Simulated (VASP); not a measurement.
# A VASP study of VO2 (PBEsol + U): structure first, properties next, part 3 of 14

Wanted: the relaxed cell of VO2 and its properties. The start is a cell from a database of measured crystal structures.

VASP 6.6.1, plane waves and PAW; the level of theory is named at each step.

So far, gap on the k-mesh (eV): step 2 (magnetic order: ferromagnetic) 1.48; step 3 (magnetic order: antiferromagnetic within the cell) 1.76.

The database entry behind the starting cell differs from later determinations by our own check (a about 0.6 % short), so it need not match the best structure at ambient conditions.

**4. Magnetic order: antiferromagnetic, q = (0, 0, 1/2)**

Level of this step: PBEsol, DFT+U (V d 5 eV), spin-polarised from an antiferromagnetic start; plane waves and PAW (V_sv, O) (VASP).

System of this step: VO2. The structure is tetragonal, space group P4_2/mnm (No. 136). Conventional cell: a = 4.530 Å, b = 4.530 Å, c = 2.869 Å, α = 90.00°, β = 90.00°, γ = 90.00°. V has 6 O at 1.90 to 1.95 Å nearest. Nearest to O lie 3 V at 1.90 to 1.95 Å. Farther neighbours and most contacts between anions are not listed.

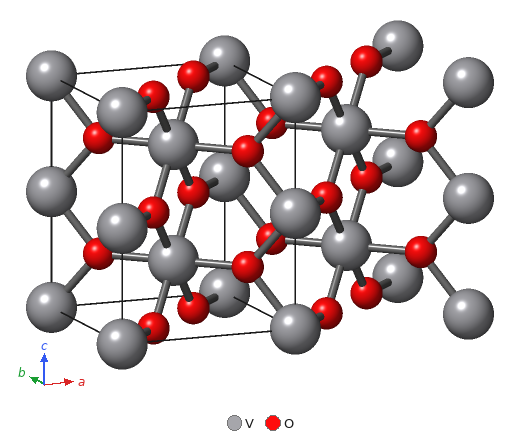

The cell of this step (vanadium grey, oxygen red). 2×1×1 cells are drawn. Some periodic images of atoms are drawn too.

Next, a pattern with opposite moments, which needs a doubled cell; q is given in the reciprocal vectors of the primitive cell.

Input file INCAR:

```
SYSTEM = VO2
PREC = Accurate
ENCUT = 520
EDIFF = 1E-06
NELM = 100
ISMEAR = 0
SIGMA = 0.05
LREAL = .FALSE.
ALGO = Normal
GGA = PS
NBANDS = 68
ISPIN = 2
MAGMOM = 2 -2 2 -2 0 0 0 0 0 0 0 0
LDAU = .TRUE.
LDAUTYPE = 2
LDAUL = 2 -1
LDAUU = 5 0
LDAUJ = 0 0
LDAUPRINT = 1
LASPH = .TRUE.
LMAXMIX = 4
LORBIT = 11
LWAVE = .FALSE.
LCHARG = .FALSE.
KPAR = 8
ISIF = 2
```

Input file POSCAR:

```
VO2
1.0
    4.5300000000      0.0000000000      0.0000000000
    0.0000000000      4.5300000000      0.0000000000
    0.0000000000      0.0000000000      5.7380000000
V O
4 8
Direct
    0.0000000000      0.0000000000      0.0000000000
    0.0000000000      0.0000000000      0.5000000000
    0.5000000000      0.5000000000      0.2500000000
    0.5000000000      0.5000000000      0.7500000000
    0.3050000000      0.3050000000      0.0000000000
    0.3050000000      0.3050000000      0.5000000000
    0.1950000000      0.8050000000      0.2500000000
    0.1950000000      0.8050000000      0.7500000000
    0.6950000000      0.6950000000      0.0000000000
    0.6950000000      0.6950000000      0.5000000000
    0.8050000000      0.1950000000      0.2500000000
    0.8050000000      0.1950000000      0.7500000000
```

Input file KPOINTS:

```
Automatic mesh
0
Gamma
5 5 4
0 0 0
```

The projector-augmented-wave data sets are V_sv and O (PBE family, release 64).

On the command line:

```sh
mpirun -np 8 vasp_std
```

What it wrote:

```text
[banner, memory and clock lines left out]
running    8 mpi-ranks, on    1 nodes
 distrk:  each k-point on    1 cores,    8 groups
 distr:  one band on    1 cores,    1 groups

 POSCAR found type information on POSCAR V O
 POSCAR found :  2 types and      12 ions
 [... a notice as in an earlier step ...]

 [... a notice as in an earlier step ...]

 LDA part: xc-table for (Slater+PW92), standard interpolation
 POSCAR, INCAR and KPOINTS ok, starting setup
 FFT: planning ... GRIDC
 FFT: planning ... GRID_SOFT
 FFT: planning ... GRID
 WAVECAR not read
 entering main loop
       N       E                     dE             d eps       ncg     rms          rms(c)
DAV:   1     0.143097515760E+04    0.14310E+04   -0.55139E+04  4912   0.163E+03
DAV:   2     0.266454410859E+02   -0.14043E+04   -0.13156E+04  5076   0.522E+02
DAV:   3    -0.119715435682E+03   -0.14636E+03   -0.14324E+03  5324   0.175E+02
DAV:   4    -0.123209953418E+03   -0.34945E+01   -0.34605E+01  5980   0.270E+01
DAV:   5    -0.123257255971E+03   -0.47303E-01   -0.47210E-01  5620   0.333E+00    0.694E+01
DAV:   6    -0.925483667376E+02    0.30709E+02   -0.15901E+02  6340   0.823E+01    0.261E+01
DAV:   7    -0.928734424565E+02   -0.32508E+00   -0.47572E+01  5772   0.524E+01    0.284E+01
DAV:   8    -0.923360894890E+02    0.53735E+00   -0.45812E+00  5308   0.151E+01    0.127E+01
DAV:   9    -0.922626804887E+02    0.73409E-01   -0.13515E+00  5716   0.964E+00    0.324E+00
DAV:  10    -0.924303275516E+02   -0.16765E+00   -0.33027E-01  5028   0.403E+00    0.264E+00
DAV:  11    -0.924628000489E+02   -0.32472E-01   -0.42538E-02  5196   0.156E+00    0.650E-01
DAV:  12    -0.924640325398E+02   -0.12325E-02   -0.78518E-03  4968   0.587E-01    0.290E-01
DAV:  13    -0.924641614706E+02   -0.12893E-03   -0.61294E-04  5420   0.207E-01    0.141E-01
DAV:  14    -0.924643397817E+02   -0.17831E-03   -0.29344E-04  4972   0.155E-01    0.516E-02
DAV:  15    -0.924643710447E+02   -0.31263E-04   -0.53185E-05  5192   0.431E-02    0.256E-02
DAV:  16    -0.924643749834E+02   -0.39387E-05   -0.22746E-05  4860   0.223E-02    0.160E-02
DAV:  17    -0.924643754458E+02   -0.46235E-06   -0.13874E-06  3296   0.662E-03
   1 F= -.92464375E+02 E0= -.92464375E+02  d E =-.505403E-36  mag=     0.0000
```

Wall time 73 s (8 MPI ranks of AMD EPYC 7R43, shared host); peak memory 3 GiB.

Parts of OUTCAR (step 4):

```text
  LATTYP: Found a simple tetragonal cell.
 ALAT       =     4.5300000000
 C/A-ratio  =     1.2666666667

 Found     18 irreducible k-points:

   k-points           NKPTS =     18   k-points in BZ     NKDIM =     18   number of bands    NBANDS=     68

   dimension x,y,z NGX =    36 NGY =   36 NGZ =   48
   dimension x,y,z NGXF=    72 NGYF=   72 NGZF=   96

   ENCUT  =  520.0 eV  38.22 Ry    6.18 a.u.   8.42  8.42 10.67*2*pi/ulx,y,z

   NELECT =     100.0000    total number of electrons

atom =   1  type =  1  l = 2

 onsite density matrix

spin component  1

  0.5143  0.0000  0.2716 -0.0000 -0.0000
  0.0000  0.2375  0.0000 -0.0971 -0.0000
  0.2716  0.0000  0.7648 -0.0000 -0.0000
 -0.0000 -0.0971 -0.0000  0.2375 -0.0000
 -0.0000 -0.0000 -0.0000 -0.0000  0.1392

spin component  2

  0.2433  0.0000 -0.1100 -0.0000  0.0000
  0.0000  0.2095  0.0000 -0.0982 -0.0000
 -0.1100  0.0000  0.1370  0.0000 -0.0000
 -0.0000 -0.0982  0.0000  0.2095  0.0000
  0.0000 -0.0000 -0.0000  0.0000  0.1085

 occupancies and eigenvectors

  o =  0.0680  v =  0.0000  0.0000  0.0000  0.0000  0.0000 -0.5316  0.0000 -0.8470 -0.0000 -0.0000      0.0000  0.0000  0.0000  0.0000  0.0000  0.0000  0.0000  0.0000  0.0000  0.0000
  o =  0.1085  v =  0.0000  0.0000  0.0000  0.0000  0.0000 -0.0000 -0.0000 -0.0000 -0.0000  1.0000      0.0000  0.0000  0.0000  0.0000  0.0000  0.0000  0.0000  0.0000  0.0000  0.0000
  o =  0.1113  v =  0.0000  0.0000  0.0000  0.0000  0.0000  0.0000 -0.7071  0.0000 -0.7071 -0.0000      0.0000  0.0000  0.0000  0.0000  0.0000  0.0000  0.0000  0.0000  0.0000  0.0000
  o =  0.1392  v =  0.0000 -0.0000 -0.0000  0.0000 -1.0000  0.0000  0.0000  0.0000  0.0000  0.0000      0.0000  0.0000  0.0000  0.0000  0.0000  0.0000  0.0000  0.0000  0.0000  0.0000
  o =  0.1404  v =  0.0000 -0.7071 -0.0000 -0.7071  0.0000  0.0000  0.0000  0.0000  0.0000  0.0000      0.0000  0.0000  0.0000  0.0000  0.0000  0.0000  0.0000  0.0000  0.0000  0.0000
  o =  0.3076  v =  0.0000  0.0000  0.0000  0.0000  0.0000  0.0000  0.7071  0.0000 -0.7071  0.0000      0.0000  0.0000  0.0000  0.0000  0.0000  0.0000  0.0000  0.0000  0.0000  0.0000
  o =  0.3123  v =  0.0000  0.0000  0.0000  0.0000  0.0000 -0.8470  0.0000  0.5316  0.0000 -0.0000      0.0000  0.0000  0.0000  0.0000  0.0000  0.0000  0.0000  0.0000  0.0000  0.0000
  o =  0.3345  v =  0.0000  0.7071 -0.0000 -0.7071 -0.0000  0.0000  0.0000  0.0000  0.0000  0.0000      0.0000  0.0000  0.0000  0.0000  0.0000  0.0000  0.0000  0.0000  0.0000  0.0000
  o =  0.3405  v = -0.8422 -0.0000  0.5391 -0.0000 -0.0000  0.0000  0.0000  0.0000  0.0000  0.0000      0.0000  0.0000  0.0000  0.0000  0.0000  0.0000  0.0000  0.0000  0.0000  0.0000
  o =  0.9386  v = -0.5391  0.0000 -0.8422  0.0000  0.0000  0.0000  0.0000  0.0000  0.0000  0.0000      0.0000  0.0000  0.0000  0.0000  0.0000  0.0000  0.0000  0.0000  0.0000  0.0000

atom =   2  type =  1  l = 2

 onsite density matrix

spin component  1

  0.2433  0.0000 -0.1100  0.0000 -0.0000
  0.0000  0.2095 -0.0000 -0.0982 -0.0000
 -0.1100 -0.0000  0.1370  0.0000 -0.0000
  0.0000 -0.0982  0.0000  0.2095  0.0000
 -0.0000 -0.0000 -0.0000  0.0000  0.1085

spin component  2

  0.5143  0.0000  0.2716 -0.0000 -0.0000
  0.0000  0.2375 -0.0000 -0.0971 -0.0000
  0.2716 -0.0000  0.7648 -0.0000 -0.0000
 -0.0000 -0.0971 -0.0000  0.2375 -0.0000
 -0.0000 -0.0000 -0.0000 -0.0000  0.1392

 occupancies and eigenvectors

  o =  0.0680  v = -0.5316  0.0000 -0.8470  0.0000 -0.0000  0.0000  0.0000  0.0000  0.0000  0.0000      0.0000  0.0000  0.0000  0.0000  0.0000  0.0000  0.0000  0.0000  0.0000  0.0000
  o =  0.1085  v = -0.0000  0.0000 -0.0000  0.0000  1.0000  0.0000  0.0000  0.0000  0.0000  0.0000      0.0000  0.0000  0.0000  0.0000  0.0000  0.0000  0.0000  0.0000  0.0000  0.0000
  o =  0.1113  v =  0.0000  0.7071  0.0000  0.7071 -0.0000  0.0000  0.0000  0.0000  0.0000  0.0000      0.0000  0.0000  0.0000  0.0000  0.0000  0.0000  0.0000  0.0000  0.0000  0.0000
  o =  0.1392  v =  0.0000  0.0000  0.0000  0.0000  0.0000  0.0000  0.0000 -0.0000  0.0000 -1.0000      0.0000  0.0000  0.0000  0.0000  0.0000  0.0000  0.0000  0.0000  0.0000  0.0000
  o =  0.1404  v =  0.0000  0.0000  0.0000  0.0000  0.0000  0.0000 -0.7071 -0.0000 -0.7071 -0.0000      0.0000  0.0000  0.0000  0.0000  0.0000  0.0000  0.0000  0.0000  0.0000  0.0000
  o =  0.3076  v = -0.0000 -0.7071  0.0000  0.7071  0.0000  0.0000  0.0000  0.0000  0.0000  0.0000      0.0000  0.0000  0.0000  0.0000  0.0000  0.0000  0.0000  0.0000  0.0000  0.0000
  o =  0.3123  v = -0.8470  0.0000  0.5316 -0.0000 -0.0000  0.0000  0.0000  0.0000  0.0000  0.0000      0.0000  0.0000  0.0000  0.0000  0.0000  0.0000  0.0000  0.0000  0.0000  0.0000
  o =  0.3345  v =  0.0000  0.0000  0.0000  0.0000  0.0000 -0.0000  0.7071 -0.0000 -0.7071  0.0000      0.0000  0.0000  0.0000  0.0000  0.0000  0.0000  0.0000  0.0000  0.0000  0.0000
  o =  0.3405  v =  0.0000  0.0000  0.0000  0.0000  0.0000 -0.8422 -0.0000  0.5391 -0.0000 -0.0000      0.0000  0.0000  0.0000  0.0000  0.0000  0.0000  0.0000  0.0000  0.0000  0.0000
  o =  0.9386  v =  0.0000  0.0000  0.0000  0.0000  0.0000 -0.5391  0.0000 -0.8422  0.0000  0.0000      0.0000  0.0000  0.0000  0.0000  0.0000  0.0000  0.0000  0.0000  0.0000  0.0000

atom =   3  type =  1  l = 2

 onsite density matrix

spin component  1

  0.5143 -0.0000 -0.2716  0.0000  0.0000
[...]
o =  0.3076  v =  0.0000 -0.7071  0.0000 -0.7071 -0.0000  0.0000  0.0000  0.0000  0.0000  0.0000      0.0000  0.0000  0.0000  0.0000  0.0000  0.0000  0.0000  0.0000  0.0000  0.0000
  o =  0.3123  v = -0.8470 -0.0000 -0.5316 -0.0000 -0.0000  0.0000  0.0000  0.0000  0.0000  0.0000      0.0000  0.0000  0.0000  0.0000  0.0000  0.0000  0.0000  0.0000  0.0000  0.0000
  o =  0.3345  v =  0.0000  0.0000  0.0000  0.0000  0.0000  0.0000 -0.7071 -0.0000 -0.7071  0.0000      0.0000  0.0000  0.0000  0.0000  0.0000  0.0000  0.0000  0.0000  0.0000  0.0000
  o =  0.3405  v =  0.0000  0.0000  0.0000  0.0000  0.0000  0.8422  0.0000  0.5391 -0.0000  0.0000      0.0000  0.0000  0.0000  0.0000  0.0000  0.0000  0.0000  0.0000  0.0000  0.0000
  o =  0.9386  v =  0.0000  0.0000  0.0000  0.0000  0.0000 -0.5391  0.0000  0.8422 -0.0000  0.0000      0.0000  0.0000  0.0000  0.0000  0.0000  0.0000  0.0000  0.0000  0.0000  0.0000

 E-fermi :   5.5987

 spin component 1
 k-point     1 :       0.0000    0.0000    0.0000
  band No.  band energies     occupation
    ...
     46       4.0565      1.00000
     47       4.3872      1.00000
     48       4.6143      1.00000
     49       4.6143      1.00000
     50       5.1060      1.00000
     51       7.3503      0.00000
     52       7.4176      0.00000
     53       7.4176      0.00000
     54       7.9603      0.00000
     55       8.1378      0.00000
    ...

 k-point     2 :       0.2000    0.0000    0.0000
  band No.  band energies     occupation
    ...
     46       3.9466      1.00000
     47       4.1359      1.00000
     48       4.2758      1.00000
     49       4.5672      1.00000
     50       4.9610      1.00000
     51       7.3512      0.00000
     52       7.4737      0.00000
     53       7.5938      0.00000
     54       7.7785      0.00000
     55       8.0920      0.00000
    ...

 k-point     3 :       0.4000    0.0000    0.0000
  band No.  band energies     occupation
    ...
     46       3.8305      1.00000
     47       3.9714      1.00000
     48       4.2242      1.00000
     49       4.5287      1.00000
     50       4.6079      1.00000
     51       6.9657      0.00000
     52       6.9871      0.00000
     53       7.8897      0.00000
     54       7.9600      0.00000
     55       8.3576      0.00000
    ...

 k-point     4 :       0.2000    0.2000    0.0000
  band No.  band energies     occupation
    ...
     46       3.9295      1.00000
     47       4.0177      1.00000
     48       4.0920      1.00000
     49       4.4557      1.00000
     50       4.8343      1.00000
     51       7.1344      0.00000
     52       7.5451      0.00000
     53       7.7209      0.00000
     54       7.7721      0.00000
     55       8.2597      0.00000
    ...

  Total        3.5150172      3.5150172     16.3003318     -0.0000000      0.0000000      0.0000000
  in kB       47.8278753     47.8278753    221.7941466     -0.0000000      0.0000000      0.0000000
  external PRESSURE =     105.8166324 kB  Pullay stress =       0.0000000 kB

  energy-cutoff  :      520.00
  volume of cell :      117.75
      direct lattice vectors                 reciprocal lattice vectors
     4.530000000  0.000000000  0.000000000     0.220750552  0.000000000  0.000000000
     0.000000000  4.530000000  0.000000000     0.000000000  0.220750552  0.000000000
     0.000000000  0.000000000  5.738000000     0.000000000  0.000000000  0.174276751

 POSITION                                       TOTAL-FORCE (eV/Angst)
 -----------------------------------------------------------------------------------
      0.00000      0.00000      0.00000        -0.000000      0.000000      0.018757
      0.00000      0.00000      2.86900        -0.000000     -0.000000      0.018757
      2.26500      2.26500      1.43450        -0.000000     -0.000000     -0.018757
      2.26500      2.26500      4.30350        -0.000000     -0.000000     -0.018757
      1.38165      1.38165      0.00000        -0.745270     -0.745270      0.011325
      1.38165      1.38165      2.86900        -0.745270     -0.745270      0.011325
      0.88335      3.64665      1.43450         0.745270     -0.745270     -0.011325
      0.88335      3.64665      4.30350         0.745270     -0.745270     -0.011325
      3.14835      3.14835      0.00000         0.745270      0.745270      0.011325
      3.14835      3.14835      2.86900         0.745270      0.745270      0.011325
      3.64665      0.88335      1.43450        -0.745270      0.745270     -0.011325
      3.64665      0.88335      4.30350        -0.745270      0.745270     -0.011325
 -----------------------------------------------------------------------------------
    total drift:                                0.000000      0.000000      0.000000

  FREE ENERGIE OF THE ION-ELECTRON SYSTEM (eV)
  ---------------------------------------------------
  free  energy   TOTEN  =       -92.4643754458 eV

  energy  without entropy=      -92.4643754458  energy(sigma->0) =      -92.46437545

 total charge
# of ion       s       p       d       tot
------------------------------------------
    1        2.309   6.376   2.767  11.452
    2        2.309   6.376   2.767  11.452
    3        2.309   6.376   2.767  11.452
    4        2.309   6.376   2.767  11.452
    5        1.565   3.510   0.000   5.074
    6        1.565   3.510   0.000   5.074
    7        1.565   3.510   0.000   5.074
    8        1.565   3.510   0.000   5.074
    9        1.565   3.510   0.000   5.074
   10        1.565   3.510   0.000   5.074
   11        1.565   3.510   0.000   5.074
   12        1.565   3.510   0.000   5.074
--------------------------------------------------
tot         21.751  53.582  11.068  86.401

 magnetization (x)
# of ion       s       p       d       tot
------------------------------------------
    1        0.006   0.009   0.983   0.997
    2       -0.006  -0.009  -0.983  -0.997
    3        0.006   0.009   0.983   0.997
    4       -0.006  -0.009  -0.983  -0.997
    5       -0.001  -0.014   0.000  -0.015
    6        0.001   0.014   0.000   0.015
    7       -0.001  -0.014   0.000  -0.015
    8        0.001   0.014   0.000   0.015
    9       -0.001  -0.014   0.000  -0.015
   10        0.001   0.014   0.000   0.015
   11       -0.001  -0.014   0.000  -0.015
   12        0.001   0.014   0.000   0.015
--------------------------------------------------
tot          0.000   0.000   0.000   0.000

[... 2 parts as in an earlier step ...]

[... 6 further parts left out ...]
```

At this level the cell is under a pressure of 10.6 GPa, so at these settings it is away from equilibrium.

This step gave:

```yaml
electronic_steps: 17
electrons: 100
bands: 68
irreducible_k_points: 18
symmetry_operations: 8
free_energy_toten: -92.4644 eV
fermi_energy: 5.599 eV
pressure: 10.58 GPa
valence_top_at_k: 0.2, 0.2, 0.5
conduction_bottom_at_k: 0.4, 0.2, 0
least_direct_gap_at_k: 0.2, 0.2, 0.5
gap_on_the_k_mesh: 1.791 eV
least_direct_gap_on_the_k_mesh: 1.890 eV
```

Spin moment in the PAW sphere by atom:

```tsv
atom	spin moment in the PAW sphere (μB)
V1	0.997
V2	-0.997
V3	0.997
V4	-0.997
O5	-0.015
O6	0.015
O7	-0.015
O8	0.015
O9	-0.015
O10	0.015
O11	-0.015
O12	0.015
```

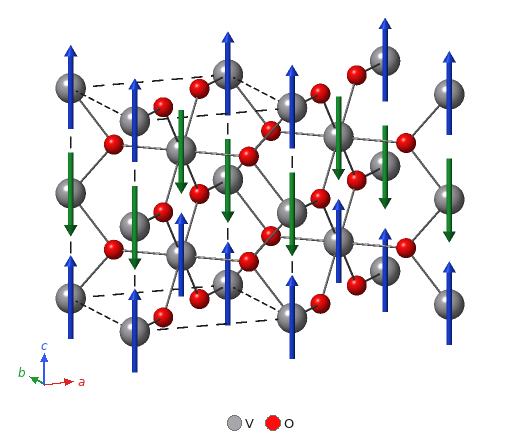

Spin moment in the PAW sphere as arrows, the longest 0.997 μB. Up and down stand for the sign. Arrows give size and sign along the axis of quantisation, drawn up and down the page. The two directions have two colours. 2×1×1 cells are drawn. Some periodic images of atoms are drawn too.

Force by atom:

```tsv
atom	x (eV/Å)	y (eV/Å)	z (eV/Å)	size
V1	0.00	0.00	0.02	0.02
V2	0.00	0.00	0.02	0.02
V3	0.00	0.00	-0.02	0.02
V4	0.00	0.00	-0.02	0.02
O5	-0.75	-0.75	0.01	1.05
O6	-0.75	-0.75	0.01	1.05
O7	0.75	-0.75	-0.01	1.05
O8	0.75	-0.75	-0.01	1.05
O9	0.75	0.75	0.01	1.05
O10	0.75	0.75	0.01	1.05
O11	-0.75	0.75	-0.01	1.05
O12	-0.75	0.75	-0.01	1.05
```

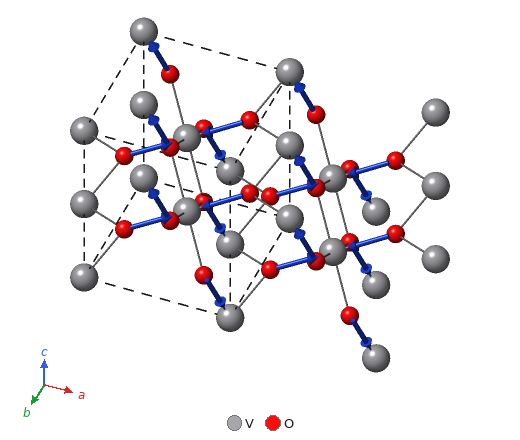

Force as arrows, the longest 1.05 eV/Å. 2×1×1 cells are drawn. Some periodic images of atoms are drawn too.

The energy lies +2.6 meV an atom from the first pattern. The run ends antiferromagnetic with a largest moment of 1.00 μB, and the mesh shows a gap of 1.79 eV.

(Part 3 of 14 ends here.)

[Lines on the potential files, build, host, timing and source positions are cut from VASP's logs without a mark.]

[Logs are printed without paths, hosts, clocks, repeated set-up lines and the standing remarks that a program may print on its own settings, such as how far it seeks lower states.]

[Hosts, paths, dates, database ids (printed as entryN), source tags and the programs' standing remarks are cut or masked in the printed files.]

[A measured line is paired with the nearest computed mode of its activity, which favours agreement.]

[In band tables of VASP the shares of atoms and orbitals are scaled to a sum of 1 inside the atoms' spheres.]
